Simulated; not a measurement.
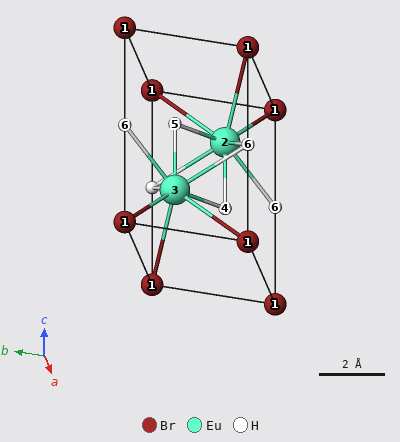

The structure (ball-and-stick view of the cell of the calculation, seen at an oblique angle; atoms are numbered from 1 in the order of the input). An atom can appear more than once, as a periodic image.

# Eu$_{2}$H$_{3}$Br: single-point calculation

System: Eu$_{2}$H$_{3}$Br (6 atoms in the cell).
Method: DFT PBEsol+U, scalar-relativistic, plane waves, PAW, Ueff = 5 eV on Eu f, spin-polarised.

The structure derives from a Materials Project entry. It belongs to a series of runs on one base structure; here: band edges sought over the zone. Figures and captions count atoms from 1; the log counts them from 0 in places.

The input:
```yaml
crystal:
  lattice:
    - [4.0334602317, 0.0, 0.0]
    - [-2.0167301159, 3.4930790258, 0.0]
    - [0.0, 0.0, 6.9766188337]
  atoms:
    - { symbol: Br, position: [0.0, 0.0, 0.0] }
    - { symbol: Eu, position: [0.6666666667, 0.3333333333, 0.6930333398], spin: 7.3 }
    - { symbol: Eu, position: [0.3333333333, 0.6666666667, 0.3069666602], spin: 7.3 }
    - { symbol: H, position: [0.6666666667, 0.3333333333, 0.3524593613] }
    - { symbol: H, position: [0.3333333333, 0.6666666667, 0.6475406387] }
    - { symbol: H, position: [0.0, 0.0, 0.5] }
basis:
  ecutwfc: 420
  xc_grid: 2
kpoints:
  mp_grid: { grid: [9, 9, 6] }
  band_path: { path: [VBM, CBM], npoints: 2 }
hamiltonian:
  xc: pbesol
  hubbard: { sites: [{ species: Eu, l: f, u_eff: 5.0 }] }
scf:
  occupations: { method: gaussian, width: 0.02 }
  lower_state_search: "off"
output:
  forces: true
  stress: true
  eigenvalues: true
  populations: true
  hubbard: { sites: [{ species: Eu, l: f }] }
magnetization:
  spin_polarized: true
checkpoint:
  read: start.run
  write: ck
  compress: false
  write_wavefunctions: false
  write_every: 100000
```

Machine: 8 threads of Intel Xeon (Granite Rapids), 32 GiB of memory available, shared host.

Launched with:
```bash
dft run input.yaml --threads 8 --pin off --max-ram 14336MiB --backend cpu --events-out ev --progress --plain --runs-dir out
```

The program's output:
```
Warning: checkpoint.read: spin seed differs: saved 64ffb561302b…, current 56187ddcfdec…; the loaded state replaces the seed-built initial guess (but the starting_ns of a DFT+U solve that opens without the state's occupation matrices), so the run may converge into the producing seed's basin, or, where the symmetry group that follows from this deck's starting moments and starting_ns does not hold the saved magnetisation, lose that magnetisation at its first build. Where atoms have moved since the state was saved, this difference can also decide whether moments are moved with them. A self-consistent run of this deck without the state starts from its starting moments and, under a DFT+U term, its starting_ns
Br: projections on atomic orbitals take those of the free atom [Ar 3d10] 4s2 4p5, of charge +0.00 (hamiltonian.pseudopotentials.projection_atoms); the dataset's partial waves leave at most 2.8e-6 of an orbital's norm unspanned inside its sphere
Eu: projections on atomic orbitals take those of the free atom [Kr 4d10] 4f7 5s2 5p6 5d0 6s2, of charge +0.00 (hamiltonian.pseudopotentials.projection_atoms); the dataset's partial waves leave at most 1.0e-3 of an orbital's norm unspanned inside its sphere
H: projections on atomic orbitals take those of the free atom 1s1, of charge +0.00 (hamiltonian.pseudopotentials.projection_atoms); the dataset's partial waves leave at most 1.2e-11 of an orbital's norm unspanned inside its sphere
Engine: dft, x86_64-unknown-linux-gnu
Pseudopotentials: kind: paw
Pseudopotential: Br, paw, valence charge 7, recommended cutoff 420 eV (normal), Br.paw
Pseudopotential: Eu, paw, valence charge 17, recommended cutoff 420 eV (normal), Eu.paw
Pseudopotential: H, paw, valence charge 1, recommended cutoff 420 eV (normal), H.paw
Functional definition: PBEsol
  exchange = pbesol_x
  correlation = pbesol_c
Crystal: 6 atoms, lattice volume = 98.295 Å³
Basis set: ecut = 420 eV, 1943 PW (Γ), exchange–correlation on 54×54×96 points (8 copies of the dense FFT grid, shifted against one another)
Bands: 36, of which v1, the nominal top of the filled ones, is band 22 counted from 1 (21 counted from 0)
Symmetry: 12 space group operations
Space group: P-3m1 (ITA 164), of the structure as read, at distance tolerance 4.6e-5 Å
Magnetic group: BNS 164.85 (UNI 1315), of the structure as read, at distance tolerance 4.6e-5 Å
k-points: 62 of 486
Non-local potential: Br, projectors of the file, l = 0: 2, l = 1: 2, l = 2: 2
Non-local potential: Eu, projectors of the file, l = 0: 3, l = 1: 2, l = 2: 2, l = 3: 3
Non-local potential: H, projectors of the file, l = 0: 2, l = 1: 1
PAW form: soft (Blöchl's): semilocal exchange-correlation on the pseudo side does not see the compensation charge
PAW frozen core: Br, regenerated for the run's functional, and the local potential with it (the file was generated under x = pbe(κ = 0.804, μ = 0.2195149727645171), c = pbe(β = 0.06672455060314922))
PAW frozen core: Eu, regenerated for the run's functional, and the local potential with it (the file was generated under x = pbe(κ = 0.804, μ = 0.2195149727645171), c = pbe(β = 0.06672455060314922))
PAW one-centre angular grid: Br, 110 points (default); XC on 64 Gauss nodes
PAW one-centre angular grid: Eu, 590 points (default); XC on 64 Gauss nodes
PAW one-centre angular grid: H, 110 points (default); XC on 64 Gauss nodes
Initial density: read from a saved state, or passed on in memory by an earlier SCF of this step, an earlier step, the calling program or the single point that the run made first
Stability of the state it starts from, as read at its close in the collinear treatment: not read negative (Ritz values of 1 − χ₀K, real part plus size of imaginary part, from 0.93 to 1.2, by its mixing steps under the symmetry group of the SCF that read it); its run was given moments
Starting moments: Σ|m| = 14.6 μB on 2 of 6 sites; this step starts from the density that it was given
Initial wavefunctions: pseudopotential atomic-orbital guess
Functional: x = pbesol(κ = 0.804, μ = 0.12345679012345678), c = pbesol(β = 0.046)
iter 1 solved again at ethr=2.61e-8 eV; its pass at ethr=3.10e-3 eV (dr2=1.15e-5 eV) is discarded
SCF iter   1: F=—  HF=-20117.886806 eV  |F-HF|=—  |Δ(HF+E_count)|=         —  Δρ=1.84e-7 (↑1.84e-7 ↓1.79e-7)  dr2=6.27e-11  dr2_m=7.16e-12  M=14.000 μB ∫|m|=14.209 μB  β_m=0.30  ethr=2.61e-8  ⟨swp⟩=6.0  Hψ=39453  notcnv=0
eigensolver tolerance schedule: the retry pair's looser diagonalisation over-reported the residual by 182919.39 of it (diagonalisation noise at an unbounded share of the residual, at the tolerance the schedule requests for it); recorded, not acted on — ethr = c·dr2/N_el stays at c = 1.0e-1
preconditioner: auto → Resta (q_TF=auto, 2.386 Å⁻¹)  ε∞=4.0  [insulator: Δε(μ)=0.450 eV  Ē_g=13.593 eV  σ=0.020 eV  W_gap=1.00  n_scr=22 (ndim 8)  ℏωp=23.7 eV  f_vac=0.000  D(μ)=0.00/eV (n_scr^D=0)  ε∞_Penn≈4.0]
spin=Collinear: Resta preconditioning applied to the charge; magnetization (m = ρ↑ − ρ↓) channel mixes plain (no charge-response kernel on spin).
SCF iter   2: F=-20117.886806 eV  HF=-20117.886806 eV  |F-HF|=3.64e-12  |Δ(HF+E_count)|=   4.24e-7  Δρ=1.04e-7 (↑8.06e-8 ↓1.04e-7)  dr2=8.49e-12  dr2_m=3.97e-12  M=14.000 μB ∫|m|=14.209 μB  ethr=1.00e-12  ⟨swp⟩=6.9  Hψ=17616  notcnv=0
SCF 1 converged in 2 iterations: F = -20117.886806 eV  dr2 = 8.49e-12
  greatest PAW one-centre occupation: 1.000 electrons in one spin orbital (limit 2), on the Eu atom at site 2 (counted from 0), in its partial waves of l = 0
NSCF: frozen V_eff on 34 k-points
NSCF: frozen V_eff on 34 k-points
NSCF: frozen V_eff on 34 k-points
NSCF: frozen V_eff on 2 k-points
NSCF: frozen V_eff on 24 k-points
NSCF: frozen V_eff on 21 k-points
NSCF: frozen V_eff on 18 k-points
NSCF: frozen V_eff on 11 k-points
NSCF: frozen V_eff on 11 k-points
NSCF: frozen V_eff on 4 k-points
NSCF: frozen V_eff on 2 k-points
NSCF: frozen V_eff on 3 k-points
SCF converged after 2 iterations
Magnetization: 14.0000 μB (29.0000 up, 15.0000 down)
Absolute magnetization: 14.2089 μB (∫|ρ↑−ρ↓|, with the PAW one-centre terms)
Spin contamination: 0.0173 ħ² per cell (⟨S²⟩ above its minimum at these occupations)
Per-site moments (μB) at R_I (Å): [(-0.02018131063733533, 1.3050484940901457), (6.636527237409986, 0.9694774351132378), (6.636527237409986, 0.9694774351132376), (-0.007737347158097829, 0.9694774351132376), (-0.0077373471580979075, 0.9694774351132378), (-0.017770074836466178, 1.0502531861513074)]
Free energy (F): -20117.886806 eV
Harris-Foulkes:  -20117.886806 eV  (|F-HF|=3.64e-12)
Internal energy: -20117.886806 eV  (E = F + TS)
E sigma→0 (E₀):  -20117.886806 eV
Fermi energy:    10.827156 eV
--- Per-component energies (eV) ---
  E_band       = -45.094231
  E_kinetic    = 878.399748
  E_local      = -4387.971390  (includes V_loc(G=0)·N_el)
  E_nonlocal   = 1037.654847
  E_hartree    = 1738.045234
  E_xc         = -640.880706
  E_vxc        = -544.520437  (∫ρ·V_xc dr)
  E_hubbard    = 0.273640  (on-site DFT+U / exact-exchange correction)
  E_vhub       = -34.336450  (the Hubbard potential's part of the band-sum identity)
  E_paw        = -14785.365651  (= ΣΔE_a)
  E_vpaw       = -470.407798  (= ΣTr[D̂ρ^β])
  E_aug_tail   = -0.003325  (compensation charges beyond the density's cutoff)
  E_ewald      = -3959.305135
  E_core_change = 1.265933  (= ΣΔE_core)
  E_smearing   = -0.000000  (= −TS)
  E_closure    = 0.000000  (closes the sum)
  Σ components = -20117.886806   (vs F -20117.886806, Δ=0.00e0)
--- Forces (eV/Å), atoms counted from 1 ---
  atom   1  Br     0.00000000    -0.00000000     0.00000000
  atom   2  Eu    -0.00000000     0.00000000     0.00421584
  atom   3  Eu     0.00000000     0.00000000    -0.00421584
  atom   4  H      0.00000000     0.00000000    -0.00381925
  atom   5  H     -0.00000000    -0.00000000     0.00381925
  atom   6  H      0.00000000    -0.00000000     0.00000000
  max |Σ_I F_I| component: 4.92e-18 eV/Å
--- Stress (GPa, compression-positive) ---
       -0.026810      -0.000000      -0.000000
       -0.000000      -0.026810       0.000000
       -0.000000       0.000000       0.031061
  P = ⅓ Tr σ = -0.0075 GPa (-0.075 kbar)
--- Band table (eV; the first three rows and the last of 124) ---
  k-point 0 ↑: bands = ["-30.5728", "-30.5148", "-9.9400", "-9.3386", "-9.3386", "-9.3140", "-9.2280", "-9.2280", "-6.8204", "3.8639", "3.8776", "5.6187", "5.6187", "6.0964", "7.5980", "8.2801", "8.2801", "8.2888", "8.2896", "8.2896", "8.3288", "8.3878", "8.3878", "8.4949", "8.5093", "8.5540", "8.5540", "8.8082", "10.3804", "11.6078", "11.6078", "11.6805", "11.8259", "11.8259", "13.1342", "13.1342"]
  k-point 1 ↑: bands = ["-30.5725", "-30.5150", "-9.9128", "-9.3538", "-9.3384", "-9.3384", "-9.2281", "-9.2281", "-6.8025", "3.3626", "4.4714", "5.6155", "5.6155", "6.0649", "7.5990", "8.2728", "8.2728", "8.2941", "8.2979", "8.2979", "8.3306", "8.4009", "8.4009", "8.4950", "8.5093", "8.5285", "8.5285", "8.7454", "10.4153", "11.5637", "11.5637", "11.6838", "11.9189", "11.9189", "13.1558", "13.3074"]
  k-point 2 ↑: bands = ["-30.5719", "-30.5156", "-9.8436", "-9.4474", "-9.3382", "-9.3382", "-9.2284", "-9.2284", "-6.7672", "3.0245", "5.0525", "5.6091", "5.6091", "5.9540", "7.6009", "8.2583", "8.2583", "8.3011", "8.3281", "8.3281", "8.3384", "8.4215", "8.4215", "8.4713", "8.4713", "8.4951", "8.5091", "8.6120", "10.5173", "11.4313", "11.4313", "11.5497", "12.2579", "12.2579", "12.8356", "13.6485"]
  k-point 61 ↓: bands = ["-27.4200", "-27.4200", "-7.5532", "-7.5151", "-7.5151", "-7.3818", "-6.9907", "-6.9907", "-6.2365", "4.4759", "4.4759", "4.8117", "6.5986", "6.7079", "6.7079", "12.7519", "12.7519", "13.0243", "14.3792", "14.3792", "14.8621", "15.0540", "15.0540", "15.4764", "17.3703", "17.7764", "17.7764", "17.9387", "17.9536", "17.9536", "17.9956", "17.9956", "18.0144", "18.0624", "18.0881", "18.0881"]
Occupation matrices written to [file]
--- Löwdin populations: 6 sites ---
  site symbol       q [e]    m [muB]
     0     Br      6.9021    -0.0327
     1     Eu     16.8579     7.0715
     2     Eu     16.8579     7.0715
     3      H      1.1227    -0.0354
     4      H      1.1227    -0.0354
     5      H      1.0976    -0.0465
  spilling = 0.000888 (of n_electrons = 44.000000)
--- Occupation matrices: 2 shells (run DFT+U table (all-electron-ortho-atomic); ε = 9.07e-6) ---
  Eu1 f_4F: site group C3v (3m)
  Eu1 f_4F up     Tr n = 6.9609  λ = 0.993 0.993 0.994 0.995 0.995 0.995 0.995  [2× xz2 0.37 E(1.00) | x(x2-3y2) 1.00 A2(1.00) | y(3x2-y2) 0.53 A1(1.00) | 2× z(x2-y2) 0.37 E(1.00) | z3 0.53 A1(1.00)]
  Eu1 f_4F dn     Tr n = 0.0159  λ = 0.000 0.002 0.002 0.002 0.002 0.003 0.005  [x(x2-3y2) 1.00 A2(1.00) | 2× xz2 0.43 E(1.00) | 2× z(x2-y2) 0.43 E(1.00) | z3 1.00 A1(1.00) | y(3x2-y2) 1.00 A1(1.00)]
  Eu2 f_4F: site group C3v (3m)
  Eu2 f_4F up     Tr n = 6.9609  λ = 0.993 0.993 0.994 0.995 0.995 0.995 0.995  [2× xz2 0.37 E(1.00) | x(x2-3y2) 1.00 A2(1.00) | y(3x2-y2) 0.53 A1(1.00) | 2× z(x2-y2) 0.37 E(1.00) | z3 0.53 A1(1.00)]
  Eu2 f_4F dn     Tr n = 0.0159  λ = 0.000 0.002 0.002 0.002 0.002 0.003 0.005  [x(x2-3y2) 1.00 A2(1.00) | 2× xz2 0.43 E(1.00) | 2× z(x2-y2) 0.43 E(1.00) | z3 1.00 A1(1.00) | y(3x2-y2) 1.00 A1(1.00)]
  Tr n, λ and their labels are of the run-group-symmetrised matrices; stabiliser: 12 of 24 elements of G0×{1,Θ} (closed), max defect 3.1e-15 at τ = 1.9e-6
```

File populations.tsv:
```
# site	symbol	l	j	q_up	q_dn
# orbitals = lowdin
# n_electrons = 44.000000
# spilling = 0.000888
# projection_atom_Br: [Ar 3d10] 4s2 4p5
# projection_atom_Eu: [Kr 4d10] 4f7 5s2 5p6 5d0 6s2
# projection_atom_H: 1s1
0	Br	0_4S	-	0.842176	0.843302
0	Br	1_4P	-	2.592480	2.624103
1	Eu	0_5S	-	0.968939	0.971614
1	Eu	0_6S	-	0.191370	0.175526
1	Eu	1_5P	-	2.988138	2.980320
1	Eu	2_5D	-	0.849712	0.744586
1	Eu	3_4F	-	6.966515	0.021165
2	Eu	0_5S	-	0.968939	0.971614
2	Eu	0_6S	-	0.191370	0.175526
2	Eu	1_5P	-	2.988138	2.980320
2	Eu	2_5D	-	0.849712	0.744586
2	Eu	3_4F	-	6.966515	0.021165
3	H	0_1S	-	0.543676	0.579068
4	H	0_1S	-	0.543676	0.579068
5	H	0_1S	-	0.525538	0.572059
```

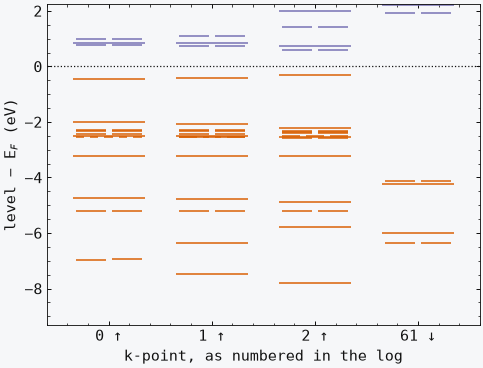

Kohn–Sham levels near the Fermi level (dotted) at the few k-points that the log prints; levels within 0.02 eV of each other stand side by side. Among these points the highest filled and lowest empty levels are 0.91 eV apart; the gap on the full mesh, 0.45 eV, has an edge at a point that isn't printed.

Results in brief:

| quantity | value |
| --- | --- |
| outcome | converged |
| space group (tolerance 0.01 Å) | P-3m1 (164) |
| electrons treated | 44 |
| free energy | −20117.8868 eV |
| Fermi energy | 10.827 eV |
| gap on the k-point mesh | 0.45 eV |
| gap on the band path | 0.41 eV |
| net moment of the cell | 14.00 μB |
| integrated absolute moment | 14.21 μB |
| pressure | −0.01 GPa |
| largest force (length of the vector) | 0.004 eV/Å |
| wall time | 5.6 s (CPU time 36 s) |
| peak memory | 0.91 GiB |

Remarks:

The electronic state found may not be the lowest one. Warnings of the run: the state was not tested for a lower one. DFT+U on an f shell has many self-consistent states, and spin–orbit coupling is left out here.
